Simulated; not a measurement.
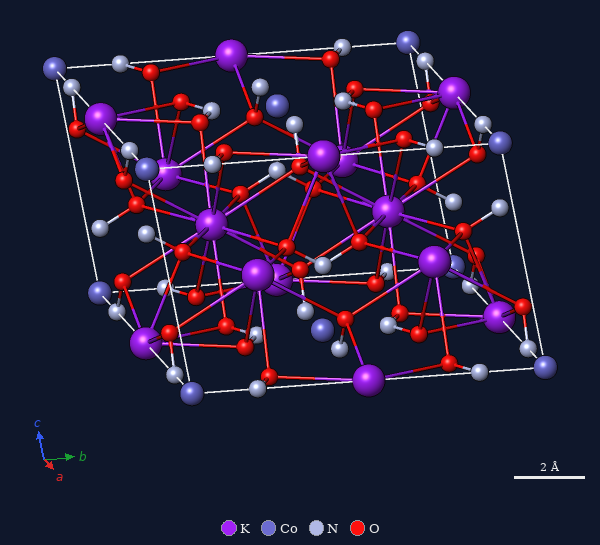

**Figure 1.** The structure (ball-and-stick view of the cell 2 times as large as that of the calculation, set on its symmetry axes, seen slightly off an axis).

# K3CoN6O12: field-gradient calculation (part 1 of 3)

System: K3CoN6O12 (22 atoms in the cell).
Method: DFT, PBE, plane-wave PAW, default files, scalar-relativistic, spin-polarised.

It belongs to a series of runs on one base structure; here: xy shear strain of +2 %. Figures and captions count atoms from 1; the log counts them from 0 in places.

Input file
```yaml
crystal:
  lattice:
    - [0.0523, 5.23, 5.23]
    - [5.23, 0.0523, 5.23]
    - [5.2823, 5.2823, 0.0]
  atoms:
    - { symbol: K, position: [0.25, 0.25, 0.25] }
    - { symbol: K, position: [0.75, 0.75, 0.75] }
    - { symbol: K, position: [0.5, 0.5, 0.5] }
    - { symbol: Co, position: [0.0, 0.0, 0.0], spin: 4.0 }
    - { symbol: "N", position: [0.814016677, 0.185983323, 0.185983323] }
    - { symbol: "N", position: [0.185983323, 0.814016677, 0.814016677] }
    - { symbol: "N", position: [0.185983323, 0.814016677, 0.185983323] }
    - { symbol: "N", position: [0.814016677, 0.185983323, 0.814016677] }
    - { symbol: "N", position: [0.185983323, 0.185983323, 0.814016677] }
    - { symbol: "N", position: [0.814016677, 0.814016677, 0.185983323] }
    - { symbol: O, position: [0.3485743487, 0.8573820969, 0.1426179031] }
    - { symbol: O, position: [0.8573820969, 0.3485743487, 0.6514256513] }
    - { symbol: O, position: [0.6514256513, 0.1426179031, 0.8573820969] }
    - { symbol: O, position: [0.1426179031, 0.6514256513, 0.3485743487] }
    - { symbol: O, position: [0.1426179031, 0.3485743487, 0.8573820969] }
    - { symbol: O, position: [0.6514256513, 0.8573820969, 0.3485743487] }
    - { symbol: O, position: [0.8573820969, 0.6514256513, 0.1426179031] }
    - { symbol: O, position: [0.3485743487, 0.1426179031, 0.6514256513] }
    - { symbol: O, position: [0.8573820969, 0.1426179031, 0.3485743487] }
    - { symbol: O, position: [0.3485743487, 0.6514256513, 0.8573820969] }
    - { symbol: O, position: [0.1426179031, 0.8573820969, 0.6514256513] }
    - { symbol: O, position: [0.6514256513, 0.3485743487, 0.1426179031] }
magnetization:
  spin_polarized: true
kpoints:
  mp_grid: { grid: [4, 4, 4] }
scf:
  occupations: { method: fermi_dirac, width: 0.02 }
hamiltonian:
  xc: pbe
  pseudopotentials: { kind: paw }
output:
  forces: true
  stress: true
  populations: true
  efg:
    quadrupole_moments_barn: { K: 0.0603, Co: 0.42, "N": 0.02044, O: -0.02558 }
    contact_densities: true
  write_density: true
  write_potential: true
  elf: true
  volumetric_format: npy
```

Run on 1 thread of Intel Xeon (Sapphire Rapids), 64 GiB of memory available, shared host.

Run as:
```bash
dft run input.yaml --threads 1 --pin off --max-ram 3072MiB --backend cpu --events-out ev --progress --plain --runs-dir out
```

What the program printed
```
Warning: where an SCF of this run starts from atoms to list the orders of its open shells, Co (site 3, from 0) starts with 3.00 μB on its 3d shell, in the place of the 4.00 μB that the deck gives it: its open shells can hold no more by Hund's first rule. To start from spheres of the given moment, type scf.initial_density.shell_occupations: []
Engine: dft, x86_64-unknown-linux-gnu
Pseudopotentials: kind: paw
Pseudopotential: K, paw, valence charge 9, recommended cutoff 420 eV (normal), K.paw
Pseudopotential: Co, paw, valence charge 17, recommended cutoff 420 eV (normal), Co.paw
Pseudopotential: N, paw, valence charge 5, recommended cutoff 420 eV (normal), N.paw
Pseudopotential: O, paw, valence charge 6, recommended cutoff 420 eV (normal), O.paw
Functional definition: PBE
  parameter kappa = 0.804
  parameter beta = 0.06672455060314922
  exchange = pbe_x(kappa = kappa, mu = beta*pi^2/3)
  correlation = pbe_c(beta = beta)
Crystal: 22 atoms, lattice volume = 286.083 Å³
Basis set: ecut = 420 eV, 5629 PW (Γ), exchange–correlation on 100×100×100 points (8 copies of the dense FFT grid, shifted against one another)
Bands: 97, of which v1, the nominal top of the filled ones, is band 73 counted from 1 (72 counted from 0)
Symmetry: 4 space group operations
Space group: C2/m (ITA 12), of the structure as read, at distance tolerance 6.6e-5 Å
Magnetic group: BNS 12.58 (UNI 65), of the structure as read, at distance tolerance 6.6e-5 Å
k-points: 24 of 64
Non-local potential: K, projectors of the file, l = 0: 3, l = 1: 2, l = 2: 2
Non-local potential: Co, projectors of the file, l = 0: 3, l = 1: 2, l = 2: 3, l = 3: 1
Non-local potential: N, projectors of the file, l = 0: 2, l = 1: 2, l = 2: 1
Non-local potential: O, projectors of the file, l = 0: 2, l = 1: 2, l = 2: 1
PAW form: soft (Blöchl's): semilocal exchange-correlation on the pseudo side does not see the compensation charge
PAW one-centre angular grid: K, 110 points (default); XC on 64 Gauss nodes
PAW one-centre angular grid: Co, 590 points (default); XC on 64 Gauss nodes
PAW one-centre angular grid: N, 110 points (default); XC on 64 Gauss nodes
PAW one-centre angular grid: O, 110 points (default); XC on 64 Gauss nodes
Initial density: superposition of atomic densities (chi_scale 0.1, normalization cell, long waves kept (reshape's long-wave potential 0.01 eV rms))
Starting moments: Σ|m| = 4 μB on 1 of 22 sites
Initial wavefunctions: pseudopotential atomic-orbital guess
Functional: x = pbe(κ = 0.804, μ = 0.2195149727645171), c = pbe(β = 0.06672455060314922)
SCF iter   1: F=—  HF=-18848.038967 eV  |F-HF|=—  |Δ(HF+E_count)|=         —  Δρ=1.49e-1 (↑4.53e-2 ↓1.49e-1)  dr2=6.78e1  dr2_m=1.47e1  M=0.000 μB ∫|m|=0.424 μB  β_m=0.30  ethr=3.10e-3  ⟨swp⟩=8.0  Hψ=21982  notcnv=0  defer=166
Mixer restart at iter 1: flushing history
preconditioner: auto → Resta (q_TF=auto, 2.439 Å⁻¹)  ε∞=3.8  [insulator: Δε(μ)=1.589 eV  Ē_g=15.010 eV  σ=0.020 eV  W_gap=1.00  n_scr=64 (ndim 8)  ℏωp=25.2 eV  f_vac=0.001  D(μ)=0.00/eV (n_scr^D=0)  ε∞_Penn≈3.8]
spin=Collinear: Resta preconditioning applied to the charge; magnetization (m = ρ↑ − ρ↓) channel mixes plain (no charge-response kernel on spin).
SCF iter   2: F=—  HF=-18845.280306 eV  |F-HF|=—  |Δ(HF+E_count)|=    2.76e0  Δρ=7.32e-2 (↑7.32e-2 ↓5.43e-2)  dr2=1.00e1  dr2_m=7.39e0  M=0.000 μB ∫|m|=0.392 μB  β_m=0.37  ethr=3.10e-3  ⟨swp⟩=4.0  Hψ=10593  notcnv=0  defer=768
SCF iter   3: F=—  HF=-18841.694920 eV  |F-HF|=—  |Δ(HF+E_count)|=    3.59e0  Δρ=4.54e-2 (↑3.38e-2 ↓4.54e-2)  dr2=5.29e0  dr2_m=3.03e0  M=0.000 μB ∫|m|=0.291 μB  β_m=0.56  ethr=3.10e-3  ⟨swp⟩=2.0  Hψ=9264  notcnv=0  defer=768
SCF iter   4: F=—  HF=-18840.110587 eV  |F-HF|=—  |Δ(HF+E_count)|=    1.58e0  Δρ=1.40e-2 (↑1.40e-2 ↓8.44e-3)  dr2=1.09e0  dr2_m=3.26e-2  M=0.000 μB ∫|m|=0.062 μB  β_m=0.57  ethr=3.10e-3  ⟨swp⟩=2.8  Hψ=9220  notcnv=0  defer=768
SCF iter   5: F=—  HF=-18840.061760 eV  |F-HF|=—  |Δ(HF+E_count)|=   4.88e-2  Δρ=6.50e-3 (↑6.50e-3 ↓5.11e-3)  dr2=3.00e-1  dr2_m=2.01e-3  M=0.000 μB ∫|m|=0.034 μB  β_m=0.71  ethr=7.46e-4  ⟨swp⟩=2.7  Hψ=8667  notcnv=0  defer=768
SCF iter   6: F=—  HF=-18840.055048 eV  |F-HF|=—  |Δ(HF+E_count)|=   6.71e-3  Δρ=1.34e-3 (↑1.34e-3 ↓1.01e-3)  dr2=1.06e-2  dr2_m=1.62e-4  M=0.000 μB ∫|m|=0.003 μB  β_m=0.74  ethr=2.06e-4  ⟨swp⟩=2.0  Hψ=8589  notcnv=0  defer=768
SCF iter   7: F=—  HF=-18840.057395 eV  |F-HF|=—  |Δ(HF+E_count)|=   2.35e-3  Δρ=1.17e-3 (↑1.17e-3 ↓1.08e-3)  dr2=1.13e-2  dr2_m=1.08e-5  M=0.000 μB ∫|m|=0.001 μB  β_m=0.85  ethr=7.23e-6  ⟨swp⟩=2.0  Hψ=8614  notcnv=0  defer=768
SCF iter   8: F=—  HF=-18840.058621 eV  |F-HF|=—  |Δ(HF+E_count)|=   1.23e-3  Δρ=9.30e-4 (↑9.29e-4 ↓9.30e-4)  dr2=8.78e-3  dr2_m=1.25e-7  M=0.000 μB ∫|m|=0.000 μB  β_m=0.70  ethr=7.23e-6  ⟨swp⟩=2.0  Hψ=8125  notcnv=0  defer=768
SCF iter   9: F=—  HF=-18840.057436 eV  |F-HF|=—  |Δ(HF+E_count)|=   1.19e-3  Δρ=1.17e-4 (↑9.73e-5 ↓1.17e-4)  dr2=6.92e-5  dr2_m=6.93e-7  M=0.000 μB ∫|m|=0.001 μB  β_m=0.72  ethr=6.01e-6  ⟨swp⟩=2.0  Hψ=7731  notcnv=0  defer=768
SCF iter  10: F=—  HF=-18840.057576 eV  |F-HF|=—  |Δ(HF+E_count)|=   1.41e-4  Δρ=7.81e-5 (↑5.57e-5 ↓7.81e-5)  dr2=3.05e-5  dr2_m=4.25e-7  M=0.000 μB ∫|m|=0.000 μB  β_m=0.86  ethr=4.74e-8  ⟨swp⟩=2.0  Hψ=8126  notcnv=0  defer=768
SCF iter  11: F=—  HF=-18840.057584 eV  |F-HF|=—  |Δ(HF+E_count)|=   7.64e-6  Δρ=1.42e-5 (↑1.42e-5 ↓8.10e-6)  dr2=8.97e-7  dr2_m=6.01e-8  M=0.000 μB ∫|m|=0.000 μB  β_m=0.85  ethr=2.09e-8  ⟨swp⟩=2.0  Hψ=8068  notcnv=0  defer=768
SCF iter  12: F=—  HF=-18840.057584 eV  |F-HF|=—  |Δ(HF+E_count)|=   2.83e-7  Δρ=2.11e-6 (↑2.09e-6 ↓2.11e-6)  dr2=3.05e-8  dr2_m=2.47e-9  M=0.000 μB ∫|m|=0.000 μB  β_m=0.89  ethr=6.14e-10  ⟨swp⟩=2.0  Hψ=8160  notcnv=0  defer=768
SCF iter  13: F=—  HF=-18840.057584 eV  |F-HF|=—  |Δ(HF+E_count)|=   2.78e-8  Δρ=1.60e-6 (↑1.60e-6 ↓1.40e-6)  dr2=2.02e-8  dr2_m=7.11e-11  M=0.000 μB ∫|m|=0.000 μB  β_m=0.81  ethr=2.09e-11  ⟨swp⟩=2.0  Hψ=8139  notcnv=0  defer=768
SCF iter  14: F=-18840.057584 eV  HF=-18840.057584 eV  |F-HF|=2.93e-9  |Δ(HF+E_count)|=  9.46e-11  Δρ=6.72e-7 (↑6.71e-7 ↓6.72e-7)  dr2=4.39e-9  dr2_m=1.66e-12  M=0.000 μB ∫|m|=0.000 μB  ethr=1.38e-11  ⟨swp⟩=20.5  Hψ=43175  notcnv=0
SCF 1 converged in 14 iterations: F = -18840.057584 eV  dr2 = 4.39e-9
  greatest PAW one-centre occupation: 1.000 electrons in one spin orbital (limit 2), on the Co atom at site 3 (counted from 0), in its partial waves of l = 0
```

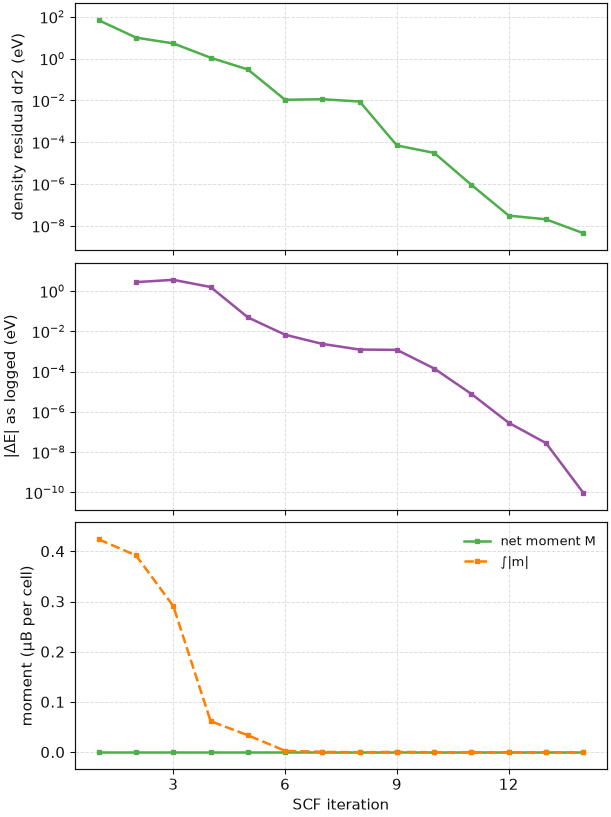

**Figure 2.** Convergence of the self-consistent field: density residual dr2, size of the energy change and magnetic moment against the SCF iteration. The residual falls almost steadily, with no more than small rises. The net moment stays at 0.0 μB per cell, and ∫|m| falls to zero.

```
WARN: the starting moments were not kept: the SCF closed with an absolute magnetisation of 1.2e-6 μB, where they sum to 4 μB in size (1 site). That is at most 0.1 of that sum. Measured as dr2_m measures the in/out step, that magnetisation stands 1.4e-13 eV from none, at or under the dr2_threshold of 1.0e-7 eV: it is no larger than a step whose dr2_m would equal this threshold. The system may hold no moment; this SCF shows only that its start led to no more than that. To try another start: raise the starting moments (crystal.atoms[].spin, magnetization.per_species, magnetization.initial_magnetization, or on a non-collinear deck that types none of these the spinor_matrix: blocks that start its atoms; where the total moment is fixed, keep their sum and leave initial_magnetization as it is; typed ones take the place of any that the run laid by itself, positive ones on a crystal's lanthanoids without a Hubbard term where scf.initial_density.shell_occupations: [] is typed) or, if the notice of its spin-set hold's release reads "site moments contracting" or "site moments show no strong build", lengthen the hold (scf.mixing.spin_hold: { on: { confirm: 4 } }). Each may lead to a state that holds a moment. A second SCF, from the converged charge density, with the starting moments and any scf.initial_density.shell_occupations laid on it anew, would have followed, and was not run: the deck does not ask for one (magnetization.retry_lost_moments is false, the default). To let it run, set magnetization.retry_lost_moments: true and run the deck again, where that key's refused combinations let it; where memory then withholds it, that run's warning says so.
SCF converged after 14 iterations
Magnetization: 0.0000 μB (73.0000 up, 73.0000 down)
Absolute magnetization: 0.0000 μB (∫|ρ↑−ρ↓|, with the PAW one-centre terms)
Spin contamination: 0.0000 ħ² per cell (⟨S²⟩ above its minimum at these occupations)
Per-site moments (μB) at R_I (Å): [(-2.338258632769902e-9, 1.2406162404958159), (-2.338258513876905e-9, 1.2406162404958163), (-4.270563116850681e-9, 1.1760005734636325), (7.985109500081129e-8, 0.80247154291425), (1.2821875687336023e-8, 0.5089588027226193), (1.2821875666061477e-8, 0.5089588027226194), (1.6321605557068293e-8, 0.5134109404872244), (1.6321605574548045e-8, 0.5134109404872241), (1.614059014153269e-8, 0.5134237240197319), (1.6140590163758177e-8, 0.5134237240197319), (2.1331107857536704e-8, 0.5134109404872244), (2.1331107826036974e-8, 0.5134109404872241), (2.133110785365815e-8, 0.5134109404872244), (2.1331107865002558e-8, 0.5134109404872244), (2.0429557698456856e-8, 0.5134237240197319), (2.0429557681417038e-8, 0.5134237240197319), (2.0429557761691148e-8, 0.5134237240197319), (2.042955767258015e-8, 0.5134237240197319), (2.427848854321981e-8, 0.5178629256349725), (2.0558542151117436e-8, 0.5089588027226194), (2.4278488454411105e-8, 0.5178629256349724), (2.055854215613926e-8, 0.5089588027226193)]
Free energy (F): -18840.057584 eV
Harris-Foulkes:  -18840.057584 eV  (|F-HF|=2.93e-9)
Internal energy: -18840.057584 eV  (E = F + TS)
E sigma→0 (E₀):  -18840.057584 eV
Fermi energy:    4.786264 eV
--- Per-component energies (eV) ---
  E_band       = -1345.580552
  E_kinetic    = 4087.265362
  E_local      = -14486.271069  (includes V_loc(G=0)·N_el)
  E_nonlocal   = 1343.092150
  E_hartree    = 5541.388456
  E_xc         = -1794.153987
  E_vxc        = -2265.524909  (∫ρ·V_xc dr)
  E_paw        = -6513.331344  (= ΣΔE_a)
  E_vpaw       = -1106.947298  (= ΣTr[D̂ρ^β])
  E_aug_tail   = 0.029677  (compensation charges beyond the density's cutoff)
  E_ewald      = -7018.076829
  E_smearing   = -0.000000  (= −TS)
  E_closure    = -0.000000  (closes the sum)
  Σ components = -18840.057584   (vs F -18840.057584, Δ=0.00e0)
--- Forces (eV/Å), atoms counted from 1 ---
  atom   1  K      0.00000000     0.00000000    -0.02951150
  atom   2  K      0.00000000    -0.00000000     0.02951150
  atom   3  K      0.00000000     0.00000000     0.00000000
  atom   4  Co     0.00000000     0.00000000    -0.00000000
  atom   5  N     -0.01712601     0.65154737     0.00000000
  atom   6  N      0.01712601    -0.65154737    -0.00000000
  atom   7  N     -0.08531009     0.00470712     0.00000000
  atom   8  N      0.08531009    -0.00470712    -0.00000000
  atom   9  N     -0.00000000     0.00000000     0.00008807
  atom  10  N      0.00000000     0.00000000    -0.00008807
  atom  11  O     -0.00205056    -0.00110354    -0.00077817
  atom  12  O      0.00205056     0.00110354    -0.00077817
  atom  13  O      0.00205056     0.00110354     0.00077817
  atom  14  O     -0.00205056    -0.00110354     0.00077817
  atom  15  O     -0.00297024    -0.01821009    -0.00074722
  atom  16  O     -0.00297024    -0.01821009     0.00074722
  atom  17  O      0.00297024     0.01821009     0.00074722
  atom  18  O      0.00297024     0.01821009    -0.00074722
  atom  19  O     -0.26156774    -0.36274432    -0.00000000
  atom  20  O     -0.28227278     0.39921059    -0.00000000
  atom  21  O      0.26156774     0.36274432     0.00000000
  atom  22  O      0.28227278    -0.39921059     0.00000000
  max |Σ_I F_I| component: 5.55e-17 eV/Å
--- Stress (GPa, compression-positive) ---
        1.899382      -0.986125       0.000000
       -0.986125       1.926049      -0.000000
        0.000000      -0.000000       1.878468
  P = ⅓ Tr σ = 1.9013 GPa (19.013 kbar)
```

Timing: the run behind this (22 atoms in its input) took 3.1 min (wall time) on one thread of Intel Xeon Platinum 8488C (Sapphire Rapids). The machine was shared, and the program was a development build.
